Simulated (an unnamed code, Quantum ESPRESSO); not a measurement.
# SnSeS (model structure) sheet: optical absorption, part 4 of 4

Aim: how much light one layer of SnSeS (model structure) absorbs, and at which energies. The cell was made here by substitution or stacking, whether or not such a phase is known. The cell is first relaxed with the unnamed code.

Quantum ESPRESSO 7.5; DFT, PBE, plane waves with norm-conserving potentials (PseudoDojo), scalar-relativistic, independent-particle optical response without local fields and without the non-local commutator.

So far. Step 3 (Ground state): There is a gap, 1.05 eV on this mesh (points off the mesh can give less), so no carriers' term is needed.

## Step 6: Dielectric function

With the density converged, the vertical transitions are summed over the zone.

This step: DFT, PBE, plane waves with norm-conserving potentials (PseudoDojo), scalar-relativistic, independent-particle optical response without local fields and without the non-local commutator (Quantum ESPRESSO 7.5).

epsilon.in reads:

```
&inputpp
  prefix = 'x'
  outdir = './tmp'
  calculation = 'eps'
/
&energy_grid
  smeartype = 'gauss'
  intersmear = 0.2
  wmin = 0.0
  wmax = 15
  nw = 500
/
```

Command:

```sh
mpirun -n 4 epsilon.x -nk 4 -in epsilon.in
```

The program printed:

```text
[banner, memory and clock lines left out]

     Broadcasting variables...

     IMPORTANT: XC functional enforced from input :
     Exchange-correlation= PBE
                           (   1   4   3   4   0   0   0)
     Any further DFT definition will be discarded

     G-vector sticks info

     Fermi energy [eV] is: -1.93729
     The system is a dielectric...
     metallic system: redefining wmin =     0.000000

     Performing eps calculation...

     xx,yy,zz plasmon frequences [eV] are:     8.657826435    8.657826435    8.618799161
```

Numbers from this step:

* static polarisability along x: 4.077 Å
* strongest absorbance peak: 4.911 eV
* peak absorbance: 18.54 %

Some rows of epsi_x.dat:

```text
# energy grid [eV]     epsi_x  epsi_y  epsi_z
#
    0.120240481    0.005110159    0.005110159    0.001747681
    0.841683367    0.047394485    0.047394485    0.013456475
    1.563126253    0.489450941    0.489450941    0.037085010
    2.284569138    0.885527394    0.885527394    0.127878384
    3.006012024    1.944354302    1.944354302    0.785090678
    3.727454910    5.100396206    5.100396206    1.919004127
    4.448897796    3.594008295    3.594008295    0.921488106
    5.170340681    2.935670128    2.935670128    3.492754545
    5.891783567    2.513416372    2.513416372    4.113174522
    6.613226453    2.461538465    2.461538465    3.301200942
    7.334669339    0.963730407    0.963730407    1.194656631
    8.056112224    0.904881780    0.904881780    1.098970057
    8.777555110    1.445874641    1.445874641    0.964215206
    9.498997996    0.799142544    0.799142544    1.027820880
   10.220440882    0.603317082    0.603317082    1.000809637
   10.941883768    0.514036658    0.514036658    0.654683384
   11.663326653    0.550409314    0.550409314    0.461004153
   12.384769539    0.447418915    0.447418915    0.439409508
   13.106212425    0.353766011    0.353766011    0.290118184
   13.827655311    0.301380561    0.301380561    0.301938730
   14.549098196    0.227058736    0.227058736    0.253666405
```

The absorbance of the free sheet, E ∥ x or y has structure finer than the step of the table below, so its rows give means over 1 eV, whole bins alone (the curve runs from 0 to 15 eV). Peaks (eV: height): 3.7: 16.5, 4.9: 18.5, 6.4: 14.8, 8.6: 12.8.

Values under the direct gap are tails of Lorentzian lines. The absorbance of the free sheet, E ∥ x or y by photon energy; means over each step:

```
photon energy (eV)  absorbance of the free sheet, E ∥ x or y (%)
                 1                                         0.135
                 2                                          1.67
                 3                                          6.18
                 4                                          13.2
                 5                                          14.8
                 6                                          13.3
                 7                                          8.69
                 8                                          6.63
                 9                                          9.84
                10                                          6.19
                11                                          5.36
                12                                          5.19
                13                                          4.53
                14                                          3.67
```

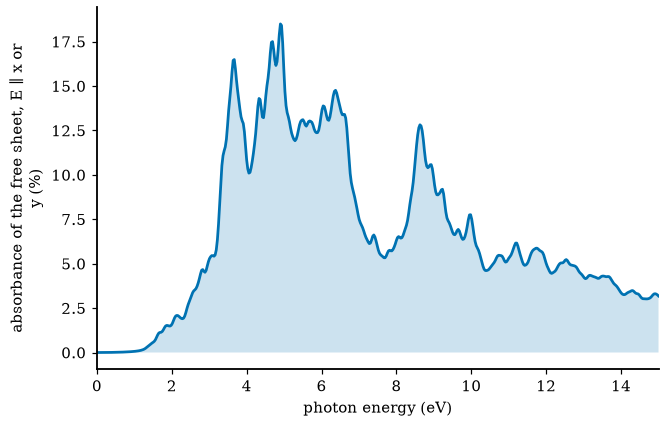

Absorbance of the free sheet, E ∥ x or y, plotted against photon energy.

The Im polarisability per area, E ∥ x or y has structure finer than the step of the table below, so its rows give means over 1 eV, whole bins alone (the curve runs from 0 to 15 eV). Peaks (eV: height): 3.6: 8.60, 4.9: 7.37, 8.6: 2.69.

Values under the direct gap are tails of Lorentzian lines. Table of Im polarisability per area, E ∥ x or y by photon energy; means over each step:

```
photon energy (eV)  Im polarisability per area, E ∥ x or y (Å)
                 1                                       0.173
                 2                                        1.30
                 3                                        3.41
                 4                                        6.11
                 5                                        5.58
                 6                                        4.06
                 7                                        2.20
                 8                                        1.39
                 9                                        1.93
                10                                        1.05
                11                                       0.810
                12                                       0.719
                13                                       0.575
                14                                       0.429
```

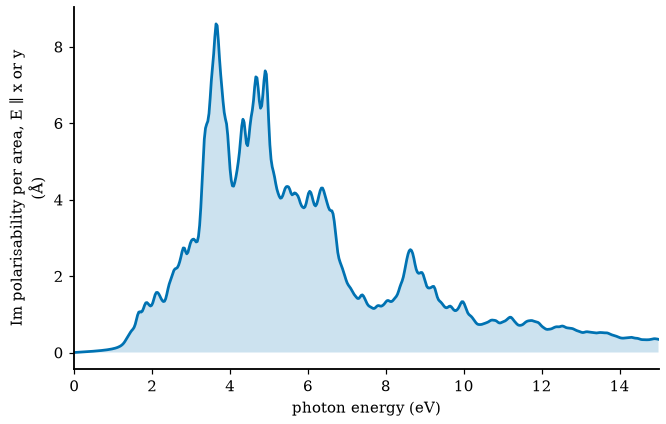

Im polarisability per area, E ∥ x or y against photon energy.

Re polarisability per area, E ∥ x or y against photon energy:

```
photon energy (eV)  Re polarisability per area, E ∥ x or y (Å)
                 0                                        4.08
                 1                                        4.46
                 2                                        5.11
                 3                                        5.79
                 4                                        1.18
                 5                                       -1.93
                 6                                      -0.694
                 7                                       -2.25
                 8                                      -0.625
                 9                                       -1.53
                10                                       -1.35
                11                                      -0.882
                12                                      -0.999
                13                                      -0.875
                14                                      -0.817
                15                                      -0.699
```

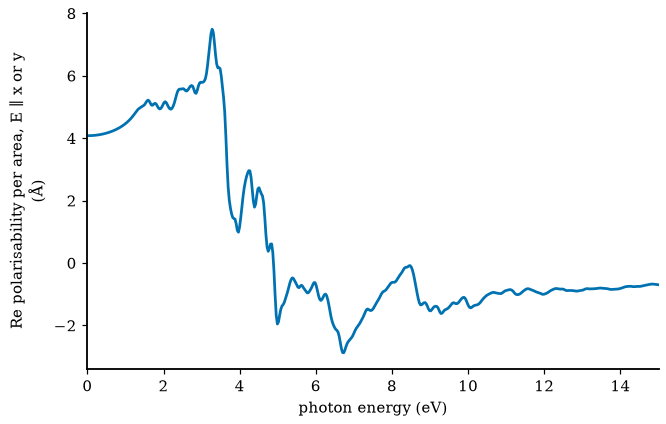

Re polarisability per area, E ∥ x or y against photon energy.

## Step 7: Summary of results

```json
{"static polarisability along x": "4.08 Å", "strongest absorbance peak": "4.91 eV", "peak absorbance": "18.5 %"}
```

At this level (PBE, independent particles) the SnSeS sheet has a static in-plane polarisability of 4.08 Å and absorbs 1.9 % of green light at normal incidence. In the base run the highest peak of the absorbance is 18.5 % of normally incident light, at 4.91 eV (E ∥ x, up to 15 eV). Excitons and phonon-assisted transitions are missing, and so are local fields; PBE gaps are as a rule too small, which pulls the onset down and the polarisability up. Spin-orbit coupling is left out although heavy atoms are present. epsilon.x leaves out the commutator of the non-local potential, so its intensities are off, as a rule too high. The sum runs over mesh points, so small or evenly spaced maxima can still be ripples of the mesh. In the base run the cell is 18.9 Å high, and the in-plane polarisability is (ε − 1) times that height over 4π; a run in another cell uses its own height. The mesh misses the corner K of the hexagonal zone, so gaps read from it can be too wide where band edges lie there.

[Machine, clock, banner and «Message from routine» lines are left out of the logs.]

[Logs are printed without paths, hosts, clocks, repeated set-up lines and the standing remarks that a program may print on its own settings, such as how far it seeks lower states.]

[Hosts, paths, dates, database ids (printed as entryN), source tags and the programs' standing remarks are cut or masked in the printed files.]
